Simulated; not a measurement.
# Sr3V2O8: elastic constants

This session takes Sr3V2O8 and sets out to tighten the relaxation for response calculations and get the elastic tensor.

Program: an electronic-structure code. Level of theory: DFT PBEsol, scalar-relativistic, plane waves, PAW. These are calculated values, not measurements.

2 further runs of the same task are left out: 2 set aside as unsound or not needed.

**What was measured.**

From “Singlet ground state in the spin-1/2 dimer compound Sr3Cr2O8”, 2007, arxiv:cond-mat/0702309, for a powder of Sr3V2O8 at 300 K: lattice constant a 5.6215 ± 0.0004 Å; lattice constant c 20.1152 ± 0.0015 Å.

The results are compared with them further down.

## Step 1: Starting point

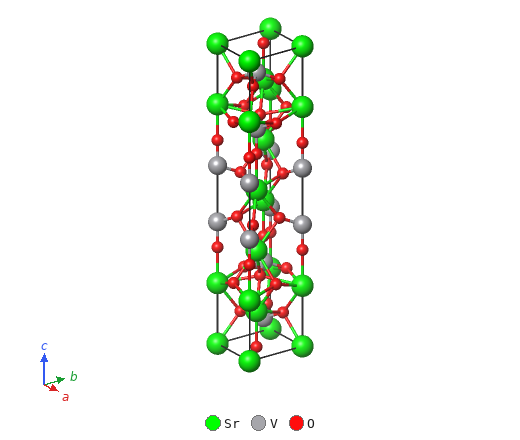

The starting structure, seen slightly off an axis (strontium green, vanadium grey, oxygen red). Atoms on the faces are drawn again on the opposite ones. The cell drawn here is the conventional one.

As a file:

```xyz
13
Lattice="2.7877 1.6095 6.6638 -2.7877 1.6095 6.6638 0.0000 -3.2190 6.6638" Properties=species:S:1:pos:R:3 pbc="T T T"
Sr    0.0000    0.0000    0.0000
Sr    0.0000    0.0000   15.9554
Sr    0.0000    0.0000    4.0361
V     0.0000    0.0000   11.8719
V     0.0000    0.0000    8.1196
O     0.0000    0.0000   13.5641
O     0.0000    0.0000    6.4274
O     1.3964   -0.8062   11.2944
O     0.0000    1.6124   11.2944
O    -1.3964   -0.8062   11.2944
O    -1.3964    0.8062    8.6972
O     1.3964    0.8062    8.6972
O     0.0000   -1.6124    8.6972
```

This cell was relaxed beforehand with the same method: volume 13.80 Å³/atom, gap on the mesh 3.66 eV.

## Step 2: Relaxing to 0.001 eV/Å

Response runs need a geometry at rest under their own mesh and occupations; hence this stricter relaxation.

Contents of input.yaml:

```yaml
crystal:
  lattice:
    - [2.787698322, 1.6094783766, 6.6638437641]
    - [-2.787698322, 1.6094783766, 6.6638437641]
    - [0.0, -3.2189567532, 6.6638437641]
  atoms:
    - { symbol: Sr, position: [0.0, 0.0, 0.0] }
    - { symbol: Sr, position: [0.7981100818, 0.7981100818, 0.7981100818] }
    - { symbol: Sr, position: [0.2018899182, 0.2018899182, 0.2018899182] }
    - { symbol: V, position: [0.5938488584, 0.5938488584, 0.5938488584] }
    - { symbol: V, position: [0.4061511416, 0.4061511416, 0.4061511416] }
    - { symbol: O, position: [0.6784923608, 0.6784923608, 0.6784923608] }
    - { symbol: O, position: [0.3215076392, 0.3215076392, 0.3215076392] }
    - { symbol: O, position: [0.731923368, 0.231026149, 0.731923368] }
    - { symbol: O, position: [0.731923368, 0.731923368, 0.231026149] }
    - { symbol: O, position: [0.231026149, 0.731923368, 0.731923368] }
    - { symbol: O, position: [0.268076632, 0.768973851, 0.268076632] }
    - { symbol: O, position: [0.768973851, 0.268076632, 0.268076632] }
    - { symbol: O, position: [0.268076632, 0.268076632, 0.768973851] }
basis:
  ecutwfc: 420
kpoints:
  mp_grid: { grid: [6, 6, 6] }
hamiltonian:
  xc: pbesol
scf:
  occupations: { method: fixed }
output:
  forces: true
  stress: true
  eigenvalues: true
relax:
  adjacent_minimum: "off"
  f_tol: 0.001
  max_steps: 60
  cell: { stress_tol: 0.01 }
```

The run is started by

```bash
$ dft run input.yaml --threads 4 --pin off --max-ram 10240MiB --backend cpu --events-out ev --progress --plain --runs-dir out
```

The log of the run:

```text
Warning: RAYON_NUM_THREADS=4 ignored (pool sized by the plan → 4); use --threads N
Engine: dft, x86_64-unknown-linux-gnu
Pseudopotentials: kind: paw
Pseudopotential: Sr, paw, valence charge 10, recommended cutoff 420 eV (normal), Sr.paw
Pseudopotential: V, paw, valence charge 13, recommended cutoff 420 eV (normal), V.paw
Pseudopotential: O, paw, valence charge 6, recommended cutoff 420 eV (normal), O.paw
Functional definition: PBEsol
  exchange = pbesol_x
  correlation = pbesol_c
Crystal: 13 atoms, lattice volume = 179.394 Å³
Basis set: ecut = 420 eV, 3527 PW (Γ), exchange–correlation on 100×100×100 points (8 copies of the dense FFT grid, shifted against one another)
Bands: 65, of which v1, the nominal top of the filled ones, is band 52 counted from 1 (51 counted from 0)
Symmetry: 12 space group operations
Space group: R-3m (ITA 166), of the structure as read, at distance tolerance 5.6e-5 Å
k-points: 32 of 216
Non-local potential: Sr, projectors of the file, l = 0: 3, l = 1: 2, l = 2: 2
Non-local potential: V, projectors of the file, l = 0: 3, l = 1: 2, l = 2: 3, l = 3: 1
Non-local potential: O, projectors of the file, l = 0: 2, l = 1: 2, l = 2: 1
PAW form: soft (Blöchl's): semilocal exchange-correlation on the pseudo side does not see the compensation charge
PAW frozen core: Sr, regenerated for the run's functional, and the local potential with it (the file was generated under x = pbe(κ = 0.804, μ = 0.2195149727645171), c = pbe(β = 0.06672455060314922))
PAW frozen core: V, regenerated for the run's functional, and the local potential with it (the file was generated under x = pbe(κ = 0.804, μ = 0.2195149727645171), c = pbe(β = 0.06672455060314922))
PAW frozen core: O, regenerated for the run's functional, and the local potential with it (the file was generated under x = pbe(κ = 0.804, μ = 0.2195149727645171), c = pbe(β = 0.06672455060314922))
PAW one-centre angular grid: Sr, 110 points (default); XC on 64 Gauss nodes
PAW one-centre angular grid: V, 590 points (default); XC on 64 Gauss nodes
PAW one-centre angular grid: O, 110 points (default); XC on 64 Gauss nodes
Initial density: superposition of atomic densities (neutral atoms: chi_scale 0, normalization atom), corrected by the library's trained network
Initial wavefunctions: pseudopotential atomic-orbital guess
Functional: x = pbesol(κ = 0.804, μ = 0.12345679012345678), c = pbesol(β = 0.046)
SCF iter   1: F=—  HF=-20751.684845 eV  |F-HF|=—  |Δ(HF+E_count)|=         —  Δρ=1.52e-2  dr2=3.58e-1  ethr=1.77e-3  ⟨swp⟩=5.5  Hψ=7688  notcnv=0  defer=312
preconditioner: auto → Resta (q_TF=auto, 2.491 Å⁻¹)  ε∞=4.9  [insulator: Δε(μ)=3.529 eV  Ē_g=12.632 eV  n_scr=46 (ndim 8)  ℏωp=25.1 eV  f_vac=0.000  ε∞_Penn≈4.9]
SCF iter   2: F=—  HF=-20751.643700 eV  |F-HF|=—  |Δ(HF+E_count)|=   4.11e-2  Δρ=1.09e-2  dr2=2.40e-1  ethr=3.44e-4  ⟨swp⟩=2.2  Hψ=3531  notcnv=0  defer=326
SCF iter   3: F=—  HF=-20751.613149 eV  |F-HF|=—  |Δ(HF+E_count)|=   3.06e-2  Δρ=2.51e-3  dr2=1.23e-2  ethr=2.31e-4  ⟨swp⟩=2.2  Hψ=2695  notcnv=0  defer=300
SCF iter   4: F=—  HF=-20751.611695 eV  |F-HF|=—  |Δ(HF+E_count)|=   1.45e-3  Δρ=8.45e-4  dr2=1.12e-3  ethr=1.18e-5  ⟨swp⟩=2.1  Hψ=2627  notcnv=0  defer=351
SCF iter   5: F=—  HF=-20751.612003 eV  |F-HF|=—  |Δ(HF+E_count)|=   3.08e-4  Δρ=5.34e-4  dr2=5.12e-4  ethr=1.08e-6  ⟨swp⟩=2.0  Hψ=2644  notcnv=0  defer=352
SCF iter   6: F=—  HF=-20751.611934 eV  |F-HF|=—  |Δ(HF+E_count)|=   6.84e-5  Δρ=9.15e-5  dr2=8.82e-6  ethr=4.92e-7  ⟨swp⟩=2.0  Hψ=2860  notcnv=0  defer=288
SCF iter   7: F=—  HF=-20751.612170 eV  |F-HF|=—  |Δ(HF+E_count)|=   2.35e-4  Δρ=2.21e-5  dr2=6.60e-7  ethr=8.48e-9  ⟨swp⟩=2.0  Hψ=3109  notcnv=0  defer=288
SCF iter   8: F=-20751.612171 eV  HF=-20751.612171 eV  |F-HF|=2.05e-8  |Δ(HF+E_count)|=   7.50e-7  Δρ=6.39e-6  dr2=5.98e-8  ethr=9.62e-11  ⟨swp⟩=15.1  Hψ=12715  notcnv=0
SCF 1 converged in 8 iterations: F = -20751.612171 eV  dr2 = 5.98e-8
relax step   1: F+E_penalty+E_count = -20751.61217054 eV  Δ(F+E_penalty+E_count) = +0.000e0 eV  max|allowed force component| = 3.111e-3 eV/Å  Δτ_max = 0.0000 Å  P = +0.003 GPa  Ω = 179.394 Å³  (8 SCF iters, dr2 threshold 1.00e-7 eV, accepted)
[... from here on, the SCF cycles and remarks between the steps are left out ...]
relax step   2: F+E_penalty+E_count = -20751.61206827 eV  Δ(F+E_penalty+E_count) = +1.023e-4 eV  max|allowed force component| = 5.107e-3 eV/Å  Δτ_max = 0.0015 Å  P = -0.007 GPa  Ω = 179.417 Å³  energy of the carried Pulay correction = -8.402e-5 eV  (7 SCF iters, dr2 threshold 1.15e-9 eV, rejected (line search))
relax step   3: F+E_penalty+E_count = -20751.61215848 eV  Δ(F+E_penalty+E_count) = +1.206e-5 eV  max|allowed force component| = 2.164e-3 eV/Å  Δτ_max = 0.0004 Å  P = +0.001 GPa  Ω = 179.398 Å³  energy of the carried Pulay correction = -1.509e-5 eV  (9 SCF iters, accepted)
relax step   4: F+E_penalty+E_count = -20751.61215875 eV  Δ(F+E_penalty+E_count) = -2.654e-7 eV  max|allowed force component| = 5.287e-3 eV/Å  Δτ_max = 0.0001 Å  P = +0.003 GPa  Ω = 179.398 Å³  energy of the carried Pulay correction = -1.460e-5 eV  (6 SCF iters, dr2 threshold 2.93e-10 eV, rejected (line search))
relax step   5: F+E_penalty+E_count = -20751.61215918 eV  Δ(F+E_penalty+E_count) = -6.993e-7 eV  max|allowed force component| = 1.248e-3 eV/Å  Δτ_max = 0.0001 Å  P = +0.001 GPa  Ω = 179.398 Å³  energy of the carried Pulay correction = -1.502e-5 eV  (8 SCF iters, accepted)
relax step   6: F+E_penalty+E_count = -20751.61216331 eV  Δ(F+E_penalty+E_count) = -4.135e-6 eV  max|allowed force component| = 4.370e-4 eV/Å  Δτ_max = 0.0002 Å  P = +0.000 GPa  Ω = 179.397 Å³  energy of the carried Pulay correction = -1.129e-5 eV  (7 SCF iters, dr2 threshold 9.73e-11 eV, accepted)
relax step   7: F+E_penalty+E_count = -20751.61218600 eV  Δ(F+E_penalty+E_count) = -2.268e-5 eV  max|allowed force component| = 4.406e-4 eV/Å  Δτ_max = 0.0000 Å  P = +0.001 GPa  Ω = 179.397 Å³  stress off target by 7.90e-3 GPa  SCF on the basis re-selected at this cell (its energy is not comparable with the rows above)  (10 SCF iters)
basis re-selected at this cell: Δ(F+E_penalty+E_count) = -2.268e-5 eV, ΔP = +0.000 GPa vs the last step (what re-selecting the basis moved, of the pressure what is left beyond the Pulay correction that the steps carried, after the strain that the cell walked since its last selection, with what the two solves' SCF thresholds leave and, on support functions, any second-order correction that the steps lacked; it is no measure of the basis error at this ecutwfc). This SCF's stress stands 7.90e-3 GPa from its target on what of the cell is left free (relax.cell.stress_tol is 1.00e-2 GPa) and its largest allowed force component is 4.41e-4 eV/Å (relax.f_tol is 1.00e-3 eV/Å): within both
SCF converged after 10 iterations
Free energy (F): -20751.612186 eV
Harris-Foulkes:  -20751.612186 eV  (|F-HF|=3.64e-12)
Internal energy: -20751.612186 eV  (E = F + TS)
E sigma→0 (E₀):  -20751.612186 eV
Fermi energy:    6.912026 eV
--- Per-component energies (eV) ---
  E_band       = -761.613001
  E_kinetic    = 2809.292138
  E_local      = -7603.175494  (includes V_loc(G=0)·N_el)
  E_nonlocal   = 898.015515
  E_hartree    = 2748.289540
  E_xc         = -1360.092065
  E_vxc        = -1566.398431  (∫ρ·V_xc dr)
  E_paw        = -11318.759831  (= ΣΔE_a)
  E_vpaw       = -795.945755  (= ΣTr[D̂ρ^β])
  E_aug_tail   = 0.019947  (compensation charges beyond the density's cutoff)
  E_ewald      = -6926.186640
  E_core_change = 0.984704  (= ΣΔE_core)
  E_smearing   = -0.000000  (= −TS)
  E_closure    = -0.000000  (closes the sum)
  Σ components = -20751.612186   (vs F -20751.612186, Δ=0.00e0)
--- Forces (eV/Å), atoms counted from 1 ---
  atom   1  Sr     0.00000000     0.00000000    -0.00000000
  atom   2  Sr     0.00000000    -0.00000000    -0.00009615
  atom   3  Sr    -0.00000000     0.00000000     0.00009615
  atom   4  V      0.00000000    -0.00000000    -0.00003400
  atom   5  V      0.00000000     0.00000000     0.00003400
  atom   6  O     -0.00000000     0.00000000     0.00044061
  atom   7  O      0.00000000    -0.00000000    -0.00044061
  atom   8  O      0.00016781    -0.00009689    -0.00009477
  atom   9  O      0.00000000     0.00019378    -0.00009477
  atom  10  O     -0.00016781    -0.00009689    -0.00009477
  atom  11  O     -0.00016781     0.00009689     0.00009477
  atom  12  O      0.00016781     0.00009689     0.00009477
  atom  13  O     -0.00000000    -0.00019378     0.00009477
  max |Σ_I F_I| component: 6.65e-18 eV/Å
--- Stress (GPa, compression-positive) ---
       -0.003065       0.000000      -0.000000
        0.000000      -0.003065       0.000000
       -0.000000       0.000000       0.007897
  P = ⅓ Tr σ = 0.0006 GPa (0.006 kbar)
--- Band table (eV; the first three rows and the last of 32) ---
  k-point 0: bands = ["-56.0569", "-56.0566", "-30.1633", "-30.1633", "-30.1630", "-30.1630", "-30.1516", "-30.1441", "-25.0861", "-25.0111", "-24.9882", "-9.7055", "-9.4883", "-8.9916", "-8.8901", "-8.8901", "-8.7521", "-8.6951", "-8.6951", "-7.2615", "-7.2615", "-7.1467", "-7.1467", "-6.8217", "-6.7949", "-6.7949", "-6.7245", "-6.2950", "3.5399", "3.8983", "3.8983", "3.9343", "4.0342", "4.0436", "4.0436", "4.4042", "4.4042", "4.6291", "4.6518", "4.6518", "5.1193", "5.1193", "5.1380", "5.5990", "5.5990", "5.9289", "6.4350", "6.4350", "6.5631", "6.5631", "6.6330", "6.9120", "10.8633", "10.8633", "10.8908", "10.8908", "11.9745", "12.4964", "12.6198", "12.6198", "12.7532", "12.7532", "12.8541", "13.9699", "13.9699"]
[... 3 lines left out ...]
--- Relaxed structure (6 steps of the walk, 4 accepted, 1 SCFs on fresh bases) ---
  F+E_penalty+E_count = -20751.61218600 eV   max|allowed force component| = 4.406e-4 eV/Å   (the final SCF, on the basis selected at the relaxed cell)
  cell:  # Å, volume = 179.3968 Å³
    - [2.787548590945894, 1.6093919293617744, 6.664678215766546]
    - [-2.787548590945894, 1.6093919293617744, 6.664678215766546]
    - [6.108965841898536e-20, -3.2187838587235484, 6.664678215766546]
  atoms:
    - { symbol: Sr, position: [-1.2164942344002165e-21, -9.846677814492992e-22, -6.147859962877427e-22] }
    - { symbol: Sr, position: [0.7981061828396165, 0.7981061828396165, 0.7981061828396164] }
    - { symbol: Sr, position: [0.20189381716038338, 0.20189381716038338, 0.20189381716038335] }
    - { symbol: V, position: [0.5938705045803554, 0.5938705045803554, 0.5938705045803554] }
    - { symbol: V, position: [0.40612949541964466, 0.40612949541964466, 0.4061294954196446] }
    - { symbol: O, position: [0.6785091821564109, 0.6785091821564109, 0.6785091821564108] }
    - { symbol: O, position: [0.32149081784358924, 0.32149081784358924, 0.32149081784358924] }
    - { symbol: O, position: [0.731929173405736, 0.2310530397710603, 0.731929173405736] }
    - { symbol: O, position: [0.7319291734057362, 0.7319291734057362, 0.23105303977106034] }
    - { symbol: O, position: [0.2310530397710603, 0.731929173405736, 0.731929173405736] }
    - { symbol: O, position: [0.268070826594264, 0.7689469602289398, 0.26807082659426384] }
    - { symbol: O, position: [0.7689469602289398, 0.268070826594264, 0.26807082659426384] }
    - { symbol: O, position: [0.26807082659426396, 0.26807082659426396, 0.7689469602289397] }
```

Run time: 2.3 min. Hardware: 4 threads of Intel Xeon at 2.50GHz (Skylake/Cascade Lake), shared host; peak memory 0.83 GiB.

Relaxation path:

| step | energy from step 1 (eV/cell) | largest force component (eV/Å) | pressure (GPa) | volume (Å³) |
| --- | --- | --- | --- | --- |
| 1 | 0.0000 | 0.0031 | 0.00 | 179.39 |
| 2 | 0.0001 | 0.0051 | -0.01 | 179.42 |
| 3 | 0.0000 | 0.0022 | 0.00 | 179.40 |
| 4 | 0.0000 | 0.0053 | 0.00 | 179.40 |
| 5 | 0.0000 | 0.0012 | 0.00 | 179.40 |
| 6 | 0.0000 | 0.0004 | 0.00 | 179.40 |
| 7 | 0.0000 | 0.0004 | 0.00 | 179.40 |

Step 1 is the start. Step 7 repeats the geometry before it on a plane-wave basis chosen anew for that cell, so its energy need not be comparable with the rows above. Steps 2, 4 were tried and not accepted.

Lengths and angles in the start's conventional setting:

|  | before | after | change |
| --- | --- | --- | --- |
| a (Å) | 5.575 | 5.575 | 0.0 % |
| b (Å) | 5.575 | 5.575 | 0.0 % |
| c (Å) | 19.992 | 19.994 | 0.0 % |
| volume (Å³/atom) | 13.80 | 13.80 | 0.0 % |
| shortest distance (Å) | 1.692 | 1.692 | 0.0 % |
| space group (0.01 Å) | R-3m | R-3m | same |

The run keeps the 12 symmetry operations of the start, so it could not have lowered the symmetry.

(Part 1 of 2 ends here.)
